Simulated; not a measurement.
**Single-point calculation of GaAs**

GaAs (R3m, 2 atoms in the cell), computed with DFT PBEsol, scalar-relativistic, plane waves, PAW, PAW set soft_1, no spin polarisation.

The structure derives from an entry of the Crystallography Open Database. Figures and captions count atoms from 1; the log counts them from 0 in places.

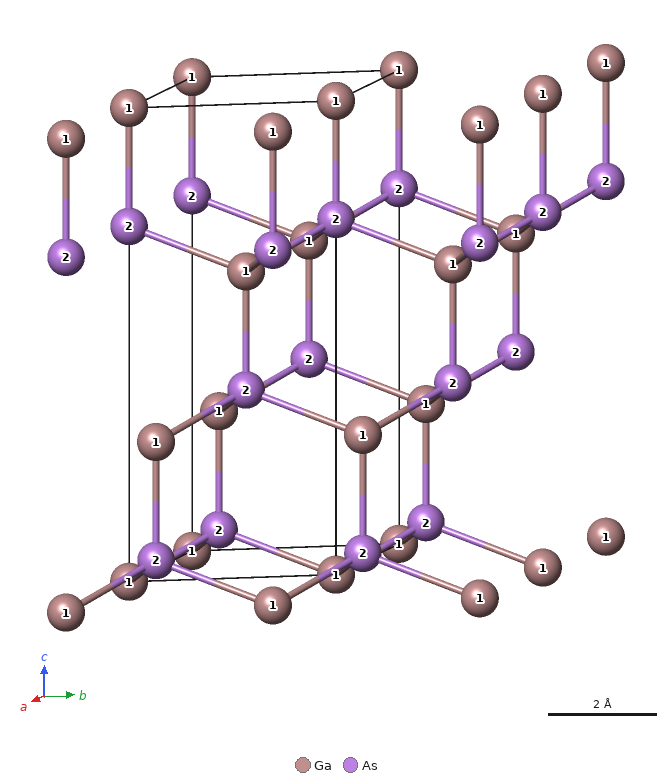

Figure 1. The structure (ball-and-stick view of the cell 3 times as large as that of the calculation, set on its symmetry axes, repeated 2 × 2 × 1, seen slightly off an axis; atoms are numbered from 1 in the order of the input). Near neighbours in the crystal (not all of them lie inside the picture): Ga has 4 As at 2.24 to 2.40 Å; As has 4 Ga at 2.24 to 2.40 Å.

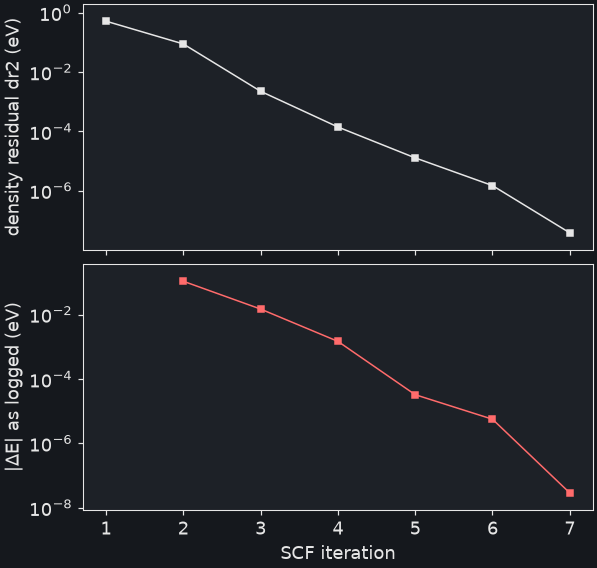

Figure 2. Convergence of the self-consistent field: density residual dr2 and size of the energy change against the SCF iteration. The residual falls at every step.

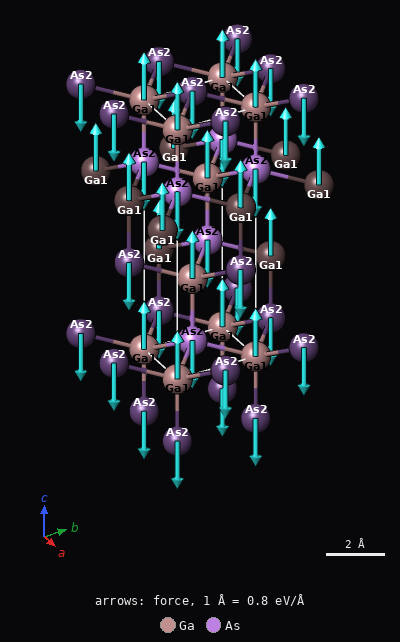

Figure 3. Forces on the atoms as teal arrows (ball-and-stick view of the cell 3 times as large as that of the calculation, set on its symmetry axes, seen slightly off an axis; neighbours outside the cell are drawn fainter; atoms are numbered from 1 in the order of the input). The largest act on As2 (1.41 eV/Å); Ga1 (1.41 eV/Å). The geometry is not a stationary point of this energy.

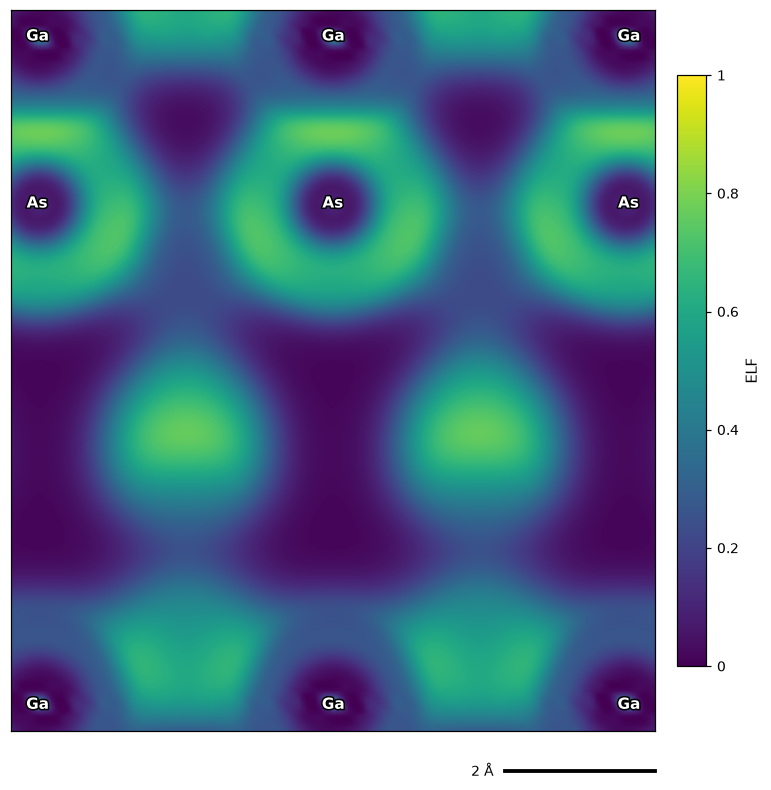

Figure 4. ELF on the (100) plane of the conventional cell. Atoms in the plane: Ga and As. In a PAW calculation such maps are meaningful between the atoms, not at the nuclei.

These pictures come from the run below.

### Input
```yaml
crystal:
  lattice:
    - [0.0, 2.7988796977, 2.7988796977]
    - [2.7988796977, 0.0, 2.7988796977]
    - [2.6548306893, 2.6548306893, 0.1440490084]
  atoms:
    - { symbol: Ga, position: [0.0, 0.0, 0.0] }
    - { symbol: As, position: [0.75, 0.75, 0.75] }
basis:
  ecutwfc: 420
kpoints:
  mp_grid: { grid: [12, 12, 12] }
hamiltonian:
  xc: pbesol
  pseudopotentials: { kind: paw, paw: { folder: soft_1 } }
scf:
  occupations: { method: gaussian, width: 0.05 }
output:
  forces: true
  stress: true
  eigenvalues: true
  write_density: true
  write_potential: true
  elf: true
  volumetric_format: npy
```

Command:
```bash
dft run input.yaml --threads 1 --pin off --max-ram 2048MiB --backend cpu --events-out ev --progress --plain --runs-dir out
```

### Output
```
Warning: [file] the record states the generating functional pbe (its physics header spells it `PBE`), which answers neither for hamiltonian.xc's functional nor for the pbesol family's — results may be inconsistent (PPs are generated against a specific XC)
Warning: [file] the record states the generating functional pbe (its physics header spells it `PBE`), which answers neither for hamiltonian.xc's functional nor for the pbesol family's — results may be inconsistent (PPs are generated against a specific XC)
Engine: dft, x86_64-unknown-linux-gnu
Pseudopotentials: kind: paw
Pseudopotential: Ga, paw, valence charge 13, recommended cutoff 420 eV (normal), [file]
Pseudopotential: As, paw, valence charge 15, recommended cutoff 420 eV (normal), [file]
Functional definition: PBEsol
  exchange = pbesol_x
  correlation = pbesol_c
Crystal: 2 atoms, lattice volume = 40.466 Å³
Basis set: ecut = 420 eV, 789 PW (Γ), exchange–correlation on 54×54×54 points (8 copies of the dense FFT grid, shifted against one another)
Bands: 18, of which v1, the nominal top of the filled ones, is band 14 counted from 1 (13 counted from 0)
Symmetry: 6 space group operations
Space group: R3m (ITA 160), of the structure as read, at distance tolerance 3.4e-5 Å
k-points: 189 of 1728 (time reversal used)
Non-local potential: Ga, projectors of the file, l = 0: 2, l = 1: 2, l = 2: 3, l = 3: 1
Non-local potential: As, projectors of the file, l = 0: 2, l = 1: 2, l = 2: 3, l = 3: 1
PAW form: soft (Blöchl's): semilocal exchange-correlation on the pseudo side does not see the compensation charge
PAW frozen core: Ga, regenerated for the run's functional, and the local potential with it (the file was generated under x = pbe(κ = 0.804, μ = 0.2195149727645171), c = pbe(β = 0.06672455060314922))
PAW frozen core: As, regenerated for the run's functional, and the local potential with it (the file was generated under x = pbe(κ = 0.804, μ = 0.2195149727645171), c = pbe(β = 0.06672455060314922))
PAW one-centre angular grid: Ga, 590 points (default); XC on 64 Gauss nodes
PAW one-centre angular grid: As, 590 points (default); XC on 64 Gauss nodes
Initial density: superposition of atomic densities (chi_scale 0.1, normalization cell, long waves kept (reshape's long-wave potential 0.00 eV rms))
Initial wavefunctions: pseudopotential atomic-orbital guess
Functional: x = pbesol(κ = 0.804, μ = 0.12345679012345678), c = pbesol(β = 0.046)
SCF iter   1: F=—  HF=-8556.728642 eV  |F-HF|=—  |Δ(HF+E_count)|=         —  Δρ=4.62e-2  dr2=5.24e-1  ethr=3.10e-3  ⟨swp⟩=5.8  Hψ=16776  notcnv=0
preconditioner: auto → none  [insulator: Δε(μ)=0.744 eV  Ē_g=16.214 eV  σ=0.050 eV  W_gap=1.00  n_scr=14 (ndim 8)  ℏωp=24.8 eV  f_vac=0.000  D(μ)=0.00/eV (n_scr^D=0)  ε∞_Penn≈3.3]
SCF iter   2: F=—  HF=-8556.620753 eV  |F-HF|=—  |Δ(HF+E_count)|=   1.08e-1  Δρ=2.02e-2  dr2=8.93e-2  ethr=1.87e-3  ⟨swp⟩=2.0  Hψ=5670  notcnv=0
SCF iter   3: F=—  HF=-8556.605991 eV  |F-HF|=—  |Δ(HF+E_count)|=   1.48e-2  Δρ=3.67e-3  dr2=2.26e-3  ethr=3.19e-4  ⟨swp⟩=3.1  Hψ=6802  notcnv=0
SCF iter   4: F=—  HF=-8556.604524 eV  |F-HF|=—  |Δ(HF+E_count)|=   1.47e-3  Δρ=6.79e-4  dr2=1.41e-4  ethr=8.07e-6  ⟨swp⟩=2.9  Hψ=6792  notcnv=0
SCF iter   5: F=—  HF=-8556.604491 eV  |F-HF|=—  |Δ(HF+E_count)|=   3.25e-5  Δρ=2.82e-4  dr2=1.28e-5  ethr=5.04e-7  ⟨swp⟩=2.0  Hψ=5113  notcnv=0
SCF iter   6: F=—  HF=-8556.604497 eV  |F-HF|=—  |Δ(HF+E_count)|=   5.63e-6  Δρ=7.14e-5  dr2=1.49e-6  ethr=4.56e-8  ⟨swp⟩=2.0  Hψ=6048  notcnv=0
SCF iter   7: F=-8556.604497 eV  HF=-8556.604497 eV  |F-HF|=4.05e-9  |Δ(HF+E_count)|=   2.90e-8  Δρ=1.42e-5  dr2=3.79e-8  ethr=3.57e-10  ⟨swp⟩=6.3  Hψ=23815  notcnv=0
SCF 1 converged in 7 iterations: F = -8556.604497 eV  dr2 = 3.79e-8
  greatest PAW one-centre occupation: 0.999 electrons in one spin orbital (limit 2), on the As atom at site 1 (counted from 0), in its partial waves of l = 2
SCF converged after 7 iterations
Free energy (F): -8556.604497 eV
Harris-Foulkes:  -8556.604497 eV  (|F-HF|=4.05e-9)
Internal energy: -8556.604497 eV  (E = F + TS)
E sigma→0 (E₀):  -8556.604497 eV
Fermi energy:    9.694482 eV
--- Per-component energies (eV) ---
  E_band       = -287.211276
  E_kinetic    = 213.469070
  E_local      = -3505.566583  (includes V_loc(G=0)·N_el)
  E_nonlocal   = -483.807065
  E_hartree    = 2070.536310
  E_xc         = -134.807964
  E_vxc        = -132.376158  (∫ρ·V_xc dr)
  E_paw        = -3923.018985  (= ΣΔE_a)
  E_vpaw       = -519.997101  (= ΣTr[D̂ρ^β])
  E_aug_tail   = -0.000204  (compensation charges beyond the density's cutoff)
  E_ewald      = -2795.238485
  E_core_change = 1.829409  (= ΣΔE_core)
  E_smearing   = -0.000000  (= −TS)
  E_closure    = 0.000000  (closes the sum)
  Σ components = -8556.604497   (vs F -8556.604497, Δ=0.00e0)
--- Forces (eV/Å), atoms counted from 1 ---
  atom   1  Ga    -0.81275845    -0.81275845     0.81275845
  atom   2  As     0.81278656     0.81278656    -0.81278656
  max |Σ_I F_I| component: 2.81e-5 eV/Å
--- Stress (GPa, compression-positive) ---
       11.262406       6.491357      -6.491357
        6.491357      11.262406      -6.491357
       -6.491357      -6.491357      11.262406
  P = ⅓ Tr σ = 11.2624 GPa (112.624 kbar)
--- Band table (eV; the first three rows and the last of 189) ---
  k-point 0: bands = ["-25.9907", "-25.9856", "-25.9856", "-25.9722", "-25.9722", "-5.7318", "-5.6852", "-5.6852", "-5.5817", "-5.5817", "-4.2664", "9.2641", "9.2641", "9.4565", "10.4424", "12.6641", "12.6641", "14.2204"]
  k-point 1: bands = ["-25.9907", "-25.9855", "-25.9855", "-25.9721", "-25.9721", "-5.7447", "-5.6814", "-5.6814", "-5.5825", "-5.5825", "-4.1553", "8.4336", "9.0720", "9.0720", "10.9581", "12.9366", "12.9366", "14.1403"]
  k-point 2: bands = ["-25.9907", "-25.9852", "-25.9852", "-25.9720", "-25.9720", "-5.7760", "-5.6715", "-5.6715", "-5.5844", "-5.5844", "-3.8320", "6.8500", "8.6570", "8.6570", "10.9695", "13.5000", "13.5000", "14.7307"]
  k-point 188: bands = ["-25.9900", "-25.9847", "-25.9836", "-25.9725", "-25.9709", "-5.8494", "-5.6569", "-5.6371", "-5.5935", "-5.5778", "-1.6199", "2.3764", "5.3102", "6.4591", "13.7733", "14.2233", "15.2493", "16.3676"]
```

### Results in brief

- outcome: converged
- space group (tolerance 0.01 Å): R3m (160)
- electrons treated: 28
- free energy: −8556.6045 eV
- Fermi energy: 9.694 eV
- gap on the k-point mesh: 0.48 eV
- pressure: 11.26 GPa
- largest force (length of the vector): 1.408 eV/Å
- hardware: 1 thread of AMD EPYC (Zen 3), 32 GiB of memory available, shared host
- wall time: 11 s
- peak memory: 0.47 GiB

### Notes

The program warns: the PAW datasets were made with another functional. The cell is under a pressure of 11.3 GPa at this level, so it is not at its equilibrium volume.
